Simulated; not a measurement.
# Where In_Si puts its levels in the gap of SiO2 (P3_221)

Charge states of In_Si in SiO2 (P3_221), set against the band edges. Model: a cell of 72 host atoms with 1 Si taken out and 1 In put in.

Program: an electronic-structure code. Level of theory: place-levels on PBEsol runs: charge-transition levels and formation energies with image-charge correction and potential alignment at the atomic sites. Results are calculated unless marked as measured.

## 1. Set-up

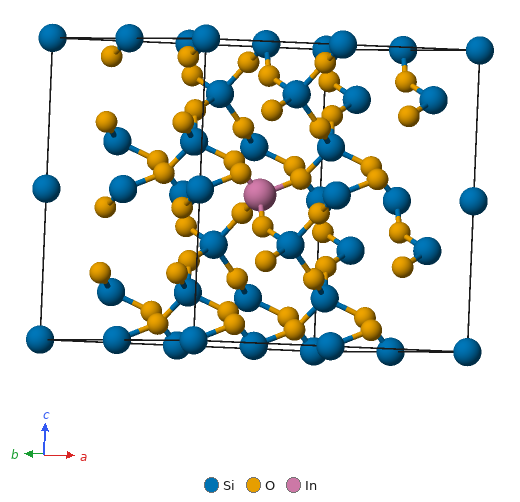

The cell as given, slightly off an axis (silicon blue, oxygen orange, indium pink). Bonds to atoms that aren't drawn are left out. Some periodic images of atoms are drawn too.

The cell holds 72 atoms: 23 Si, 48 O and 1 In. Its edges and angles: a = 9.896 Å, b = 9.896 Å, c = 10.882 Å, α = 90.0°, β = 90.0°, γ = 120.0°. It derives from SiO2 (space group P3_221). Nearest the centre at fractional (0.265, 0.265, 0.500): In11 at 0.00 Å, O5 at 1.62 Å, O17 at 1.62 Å, O15 at 1.62 Å, O7 at 1.62 Å, Si3 at 3.08 Å, Si46 at 3.08 Å, Si10 at 3.08 Å.

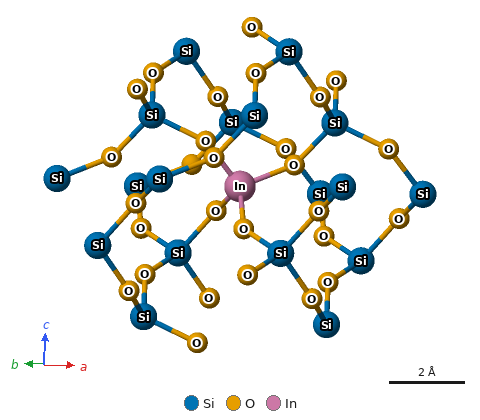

The atoms within 5 Å of the centre.

Screening for the image-charge correction: ε∞ = (2.49, 2.49, 2.52), ε0 = (4.62, 4.62, 4.85), computed on the host (DFPT, PBEsol).

The cell's shortest repeat is 9.9 Å.

## 2. What was run first

Levels follow from differences of total energies between charge states, each relaxed by itself.

Each atom starts 0.05 Å or so off its site in a random direction: a symmetric start keeps its symmetry, and would miss off-centre moves and Jahn–Teller distortions. Forces are taken at one point at (¼, ¼, ¼). The cell holds 1 electron more than the neutral one, with a uniform background that keeps it neutral on the whole.

The sampling was tested on the host first: at the k-points planned (1x1x1 shifted 0.25 0.25 0.25) its energy lies 0.000 eV an atom from the dense-mesh value, under the bound of 0.02 eV set for this test; that bounds the host's error, not the defect's.

One state's input; the others differ in charge, spin, start and seed, and in occupations where the table says so.

qm1.relax/input.yaml reads:

```yaml
crystal:
  lattice:
    - [9.89597334, 0.0, 0.0]
    - [-4.94798667, 8.57016431, 0.0]
    - [0.0, 0.0, 10.88247842]
  atoms:
    - { symbol: Si, position: [0.0, 0.23518716, 0.16666667] }
    - { symbol: Si, position: [0.26481284, 0.26481284, 0.0] }
    - { symbol: Si, position: [0.23518716, 0.0, 0.33333333] }
    - { symbol: O, position: [0.0728039, 0.36653248, 0.27390324] }
    - { symbol: O, position: [0.29372858, 0.4271961, 0.44056991] }
[... 1 atom line left out ...]
    - { symbol: O, position: [0.20627142, 0.13346752, 0.39276342] }
[... 1 atom line left out ...]
    - { symbol: O, position: [0.36653248, 0.0728039, 0.22609676] }
    - { symbol: Si, position: [0.0, 0.23518716, 0.66666667] }
    - { symbol: In, position: [0.26481284, 0.26481284, 0.5] }
[... 1 atom line left out ...]
    - { symbol: O, position: [0.0728039, 0.36653248, 0.77390324] }
[... 1 atom line left out ...]
    - { symbol: O, position: [0.13346752, 0.20627142, 0.60723658] }
[... 1 atom line left out ...]
    - { symbol: O, position: [0.4271961, 0.29372858, 0.55943009] }
    - { symbol: O, position: [0.36653248, 0.0728039, 0.72609676] }
[... 2 atom lines left out ...]
    - { symbol: Si, position: [0.23518716, 0.5, 0.33333333] }
[... 1 atom line left out ...]
    - { symbol: O, position: [0.29372858, 0.9271961, 0.44056991] }
[... 3 atom lines left out ...]
    - { symbol: O, position: [0.36653248, 0.5728039, 0.22609676] }
[... 8 atom lines left out ...]
    - { symbol: O, position: [0.36653248, 0.5728039, 0.72609676] }
[... 3 atom lines left out ...]
    - { symbol: O, position: [0.5728039, 0.36653248, 0.27390324] }
[... 5 atom lines left out ...]
    - { symbol: Si, position: [0.5, 0.23518716, 0.66666667] }
[... 2 atom lines left out ...]
    - { symbol: O, position: [0.5728039, 0.36653248, 0.77390324] }
[... 1 atom line left out ...]
    - { symbol: O, position: [0.63346752, 0.20627142, 0.60723658] }
[... 1 atom line left out ...]
    - { symbol: O, position: [0.9271961, 0.29372858, 0.55943009] }
[... 18 atom lines left out ...]
    - { symbol: O, position: [0.86653248, 0.5728039, 0.72609676] }
  host:
    repeats: [2, 2, 2]
    atoms:
      - { symbol: Si, position: [0.0, 0.47037431, 0.33333333] }
      - { symbol: Si, position: [0.52962569, 0.52962569, 0.0] }
      # ... 7 more atoms of the perfect host
total_charge: -1
basis:
  ecutwfc: 420
  xc_grid: 2
hamiltonian:
  xc: pbesol
kpoints:
  mp_grid: { grid: [1, 1, 1], shift: [0.25, 0.25, 0.25] }
scf:
  occupations: { method: fixed }
  max_iter: 60
output:
  forces: true
  charged_corrections:
    epsilon: [2.49, 2.49, 2.52]
    static_epsilon: [4.62, 4.62, 4.85]
    defect_position: [0.265601, 0.265601, 0.5]
relax:
  f_tol: 0.02
  max_steps: 80
  random_displacement: { amplitude: 0.05, seed: 1199 }
checkpoint:
  write: "../qm1.relax.run"
  compress: false
  write_wavefunctions: true
  write_every: 100000
```

Run with:

```
> dft run input.yaml --threads 8 --pin off --max-ram 22609MiB --backend cpu --events-out ev --progress --plain --runs-dir out
```

The relaxed structure is kept and the sampling changed to a 2×2×2 shifted mesh.

The run of this state that the levels use, under PBEsol:

qm1.point/input.yaml reads:

```yaml
crystal:
  checkpoint: "../qm1.relax.run"
  host: checkpoint
total_charge: -1
basis:
  ecutwfc: 420
  xc_grid: 2
hamiltonian:
  xc: pbesol
kpoints:
  mp_grid: { grid: [2, 2, 2], shift: [0.5, 0.5, 0.5] }
scf:
  occupations: { method: fermi_dirac, width: 0.01 }
  max_iter: 60
output:
  forces: true
  eigenvalues: true
  charged_corrections:
    epsilon: [2.49, 2.49, 2.52]
    static_epsilon: [4.62, 4.62, 4.85]
    defect_position: [0.265601, 0.265601, 0.5]
  eigenstates: { localisation: true }
  populations: true
  band_densities: [{ bands: [v1, v1] }, { bands: [c1, c1] }]
  write_density: true
  write_potential: true
  volumetric_format: npy
checkpoint:
  read: "../qm1.relax.run"
  write: "../qm1.point.run"
  compress: false
  write_wavefunctions: false
  write_every: 100000
```

Relaxations under PBEsol at one point at (¼, ¼, ¼); times on 8 threads of Arm Neoverse V2, shared host:

```
charge  moment (μB)  occupations    outcome  steps  largest displacement against the far atoms (Å)     time
    −1            0        fixed  converged      7                                            0.56     45 s
     0            1        fixed  converged      8                                            0.55  3.1 min
```

Single points under PBEsol at a 2×2×2 shifted mesh; times on 8 threads of Arm Neoverse V2, shared host:

| charge | moment (μB) | occupations | outcome | time |
| --- | --- | --- | --- | --- |
| −1 | 0 | fermi-dirac | converged | 41 s |
| 0 | 1 | fermi-dirac | converged | 3 min |

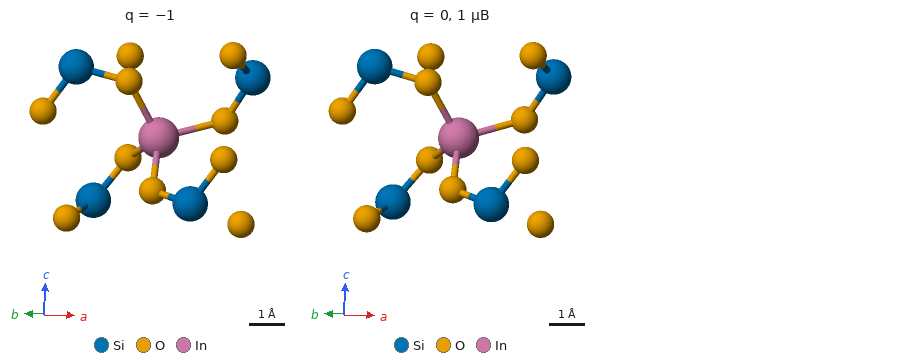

The structures near the centre after relaxation with PBEsol, by charge. Bonds to atoms that aren't drawn are left out.

Distances (Å) from In11 to the nearest atoms after relaxation with PBEsol:

```csv
charge,moment (μB),1.,2.,3.,4.,5.,6.
−1,0,O 1.99,O 1.99,O 2.01,O 2.01,Si 3.19,Si 3.19
0,1,O 1.99,O 2.00,O 2.01,O 2.01,Si 3.22,Si 3.23
```

## 3. Placing the levels, PBEsol

A charged cell interacts with its images and the background, and its potential has another zero than the host's. place-levels removes the first by a point-charge model, screened by the static dielectric constant since the ions have relaxed around the charge, and the second by comparing potentials at atoms far from the defect.

The host is a run of the defect-free crystal in the same cutoffs, grids and k-points, so that basis and sampling errors cancel in part in the differences. Its band edges come from a run of the primitive cell that searches the zone for them. The host is run in a cell of 18 atoms on a matching mesh. Chemical potentials are energies per atom of Si (diamond) and In (body-centred tetragonal), run with the same functional and cutoff.

levels.point.yaml reads:

```yaml
host:
  run: host.point.run
  levels_from: { run: edges.point.run }
states: [qm1.point.run, q0_M1.point.run]
geometry_from:
  qm1.point.run: qm1.relax.run
  q0_M1.point.run: q0_M1.relax.run
  host.point.run: host.relax.run
chemical_potentials:
  Si:
    energy: -621.491642
    dataset: "<sha256 of the dataset>"
  In:
    energy: -5525.408991
    dataset: "<sha256 of the dataset>"
epsilon: [2.49, 2.49, 2.52]
static_epsilon: [4.62, 4.62, 4.85]
vertical:
  - { from: qm1.point.run, to: qm1.point_neutral.run }
```

Run with:

```
> dft place-levels levels.point.yaml -- --threads 8 --pin off --max-ram 22609MiB
```

Numbers of over 12 decimals in the logs are rounded to 6 here.

What it wrote:

```text
[... repeated set-up lines and file paths are left out, and long positions are rounded to six places ...]
(0/-1) 0.702 eV above the valence edge, 5.020 eV under the conduction edge
formation energy of charge 0: +7.529 eV with the Fermi level at the valence edge
formation energy of charge -1: +8.231 eV with the Fermi level at the valence edge
vertical -1 to 0: no energy, since no alignment is typed
  the change from vertical[0].from (qm1.point.run) to vertical[0].to (qm1.point_neutral.run): by its potential at epsilon [2.49, 2.49, 2.52] it stands at 0.269 0.269 0.500, with an rms radius of about 3.7 Å (1.8 1.8 2.7 Å across the planes of the cell's [...]
  edges by pbesol of host.levels_from (edges.point.run), its mesh sampled to repeats of 27.21 Å (the valence edge +0.040 eV and the conduction edge -0.390 eV from those of the host's own run), gap 5.721 eV; the host is sampled to repeats of 19.79 Å
  the defect's cells are sampled to repeats of 19.79 Å, like sampling
  charge 0: +0.000 eV for its dipole among its images, +0.000 omitted
  states[1] (q0_M1.point.run): levels filled in part (TS 0.011 eV): its energy is of no whole electron's
  charge -1: -46812.1434 eV with its correction of +0.205 eV, at epsilon [4.62, 4.62, 4.85], aligned at sites: +0.2421 eV, mean over 31 atomic sites at or beyond 4.95 Å from the host's site at [0.2648, 0.2648, 0.5000] by the defect at [0.2656, 0.2656, [...]
  of states[1] (q0_M1.point.run): its displacements don't fall off away from the defect: farther atoms stand 0.089 Å off the host's places. [...]
  of states[0] (qm1.point.run): it parts from the run at its places by a charge that spreads by about 2.7 Å along one vector (1.9 Å or more is wide), by its potential at epsilon [2.49, 2.49, 2.52], taken for that of held ions (one typed too small widens it), [...]
  of vertical[0].from (qm1.point.run): its displacements don't fall off away from the defect: farther atoms stand 0.087 Å off the host's places. [...]
  vertical[0].to (qm1.point_neutral.run): levels filled in part (TS 0.013 eV): its energy is of no whole electron's
  of vertical[0].to (qm1.point_neutral.run): its displacements don't fall off away from the defect: farther atoms stand 0.087 Å off the host's places. [...]
```

Wall time 0.2 s (8 threads of Arm Neoverse V2, shared host).

Levels between the charges placed, in eV above the valence top:

```csv
,gap (eV),(0/−1)
PBEsol,5.72,0.70
```

Corrections by state:

| charge | moment (μB) | image terms and alignment (eV) | band filling (eV) | ε used | over the lowest of its charge, as the program ranks them, band filling apart (eV) |
| --- | --- | --- | --- | --- | --- |
| 0 | 1.0 | 0.000 | - | - | 0.000 |
| −1 | 0.0 | 0.205 | - | principal values (4.62, 4.62, 4.85) | 0.000 |

The charged structures listed were also run neutral, and place-levels reads from each pair, by the potential or the spins, how wide the charge is by which they differ; that can be the carrier of either run.

```
charge  rms radius (Å)  spread where it is widest against the cell (Å)  wide from (Å)  reading
    −1             3.7                                            2.71           1.88     wide
```

The neutral runs of these pairs need not share the spin of the lowest neutral state, and very wide values only mean spread over the cell.

From the program's caveats on the states, each cut to its opening words:

- charge 0 (1 μB): its displacements don't fall off away from the defect: farther atoms stand 0.089 Å off the host's places
- charge −1: it parts from the run at its places by a charge that spreads by about 2.7 Å along one vector (1.9 Å or more is wide), by its potential at epsilon [2.49, 2.49, [...]
- charge −1: its alignment with the host at atomic sites is doubtful: the mean over the far sites moves by -0.0662 eV from their farther parts to their nearer, more than [...]
- charge −1: its displacements don't fall off away from the defect: farther atoms stand 0.087 Å off the host's places

The host's formation energy from the elements is -2.852 eV per atom; it sets how far the chemical potentials can move.

Limit set by the element alone; other compounds of these elements are not counted. Chemical potentials from the elements' reference states: O 0.00 eV, Si -8.56 eV, In 0.00 eV. Formation energy by charge state (O-rich; gap 5.72 eV):

| charge | at valence top (eV) | at conduction bottom (eV) | correction included (eV) |
| --- | --- | --- | --- |
| 0 | -1.03 | -1.03 | 0.00 |
| −1 | -0.33 | -6.05 | 0.21 |

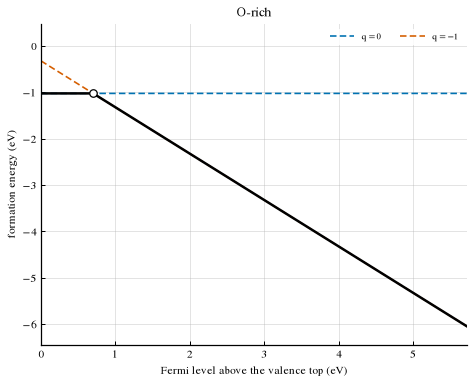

Formation energy against Fermi level; the thick line follows the lowest charge state and circles mark the transition levels.

Limit set by the element alone; other compounds of these elements are not counted. Chemical potentials from the elements' reference states: Si 0.00 eV, O -4.28 eV, In 0.00 eV. Formation energy by charge state (Si-rich; gap 5.72 eV):

| charge | at valence top (eV) | at conduction bottom (eV) | correction included (eV) |
| --- | --- | --- | --- |
| 0 | 7.53 | 7.53 | 0.00 |
| −1 | 8.23 | 2.51 | 0.21 |

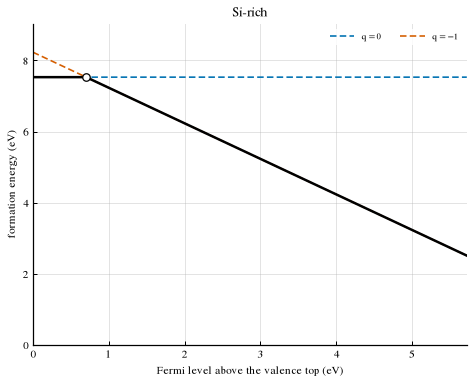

Formation energy against Fermi level; the thick line follows the lowest charge state and circles mark the transition levels.

The charge transition levels (eV, zero at the valence-band top of the host):

|  | conduction bottom | valence top |
| --- | --- | --- |
| In_Si | 5.72 | 0.00 |

```csv
,level,energy (eV)
In_Si,(0/−1),0.70
```

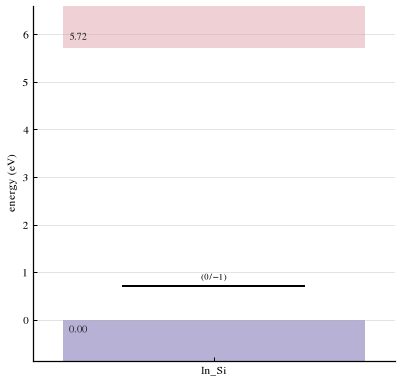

Charge transition levels. Shaded: valence and conduction bands.

## 4. Effect of the sampling

The relaxations' own energies give the levels at their sampling, for comparison.

levels.relax_mesh.yaml reads:

```yaml
host:
  run: host.relax.run
  levels_from: { run: edges.relax.run }
states: [qm1.relax.run, q0_M1.relax.run]
chemical_potentials:
  Si:
    energy: -621.491642
    dataset: "<sha256 of the dataset>"
  In:
    energy: -5525.408991
    dataset: "<sha256 of the dataset>"
```

Run with:

```
> dft place-levels levels.relax_mesh.yaml -- --threads 8 --pin off --max-ram 22609MiB
```

What it wrote:

```text
(0/-1) 0.697 eV above the valence edge, 5.024 eV under the conduction edge
formation energy of charge 0: +7.525 eV with the Fermi level at the valence edge
formation energy of charge -1: +8.222 eV with the Fermi level at the valence edge
  edges by pbesol of host.levels_from (edges.relax.run), its mesh sampled to repeats of 27.21 Å (the valence edge +0.052 eV and the conduction edge -0.810 eV from those of the host's own run), gap 5.721 eV; the host is sampled to repeats of 14.71 Å
[... the lines on each state left out ...]
```

Elapsed: 0.09 s, on 8 threads.

Levels between neighbouring charges, in eV above the valence top:

|  | gap (eV) | (0/−1) |
| --- | --- | --- |
| one point at (¼, ¼, ¼) | 5.72 | 0.70 |
| a 2×2×2 shifted mesh | 5.72 | 0.70 |

Going from one point at (¼, ¼, ¼) to a 2×2×2 shifted mesh moves the levels that carry no band-filling term by up to 0.00 eV and formation energies against the elements by up to 0.01 eV.

## 5. Summary of results

* gap of the host: 5.72 eV (PBEsol)
* level (0/minus 1): 0.70 eV above the valence top
* lowest of the charges placed, just above the valence top (0.02 eV): 0
* lowest of the charges placed, just below the conduction bottom (0.02 eV): −1
* lowest formation energy at mid-gap of the charges run, O-rich: -3.19 eV
* lowest formation energy at mid-gap of the charges run, Si-rich: 5.37 eV

Of the charges placed (−1 and 0), the lowest changes at 0.70 eV (0/−1) above the valence top, in a gap of 5.72 eV. Charges above 0 and below −1 were not placed, so these runs say nothing of levels that involve them. States placed: 0 at 1 μB; −1 at 0 μB. Other spin states or structures, where not listed, weren't placed. In is taken at its element; compounds, which aren't counted here, bound the chemical potentials and would shift these formation energies. The lowest formation energy (O-rich) is negative across the gap, so the defect would form by itself: these chemical potentials lie beyond what competing compounds allow, or the host is unstable against it. Going from one point at (¼, ¼, ¼) to a 2×2×2 shifted mesh moves the levels that carry no band-filling term by up to 0.00 eV and formation energies against the elements by up to 0.01 eV. The program doubts the alignment of potentials for at least one state, a sign that the cell is small. Limits: PBEsol makes the gap too small and tends to spread out bound carriers; where a gas molecule sets a chemical potential or the host's formation energy, its binding is uncorrected; spin–orbit coupling, which can matter with heavy atoms, is left out.

[Logs are printed without paths, hosts, clocks, repeated set-up lines and the standing remarks that a program may print on its own settings, such as how far it seeks lower states.]

[Hosts, paths, dates, database ids (printed as entryN), source tags and the programs' standing remarks are cut or masked in the printed files.]

[Where a table of states has a column of steps, it counts the stored structures, which are thinned; the runs took as many ionic steps or more.]

[A defect's name tells the site on which it was built; relaxed atoms can leave that site.]

[For some hosts the program warned that the k-mesh of the response run may be too coarse for force constants and the static dielectric constant; such warnings are not shown here.]
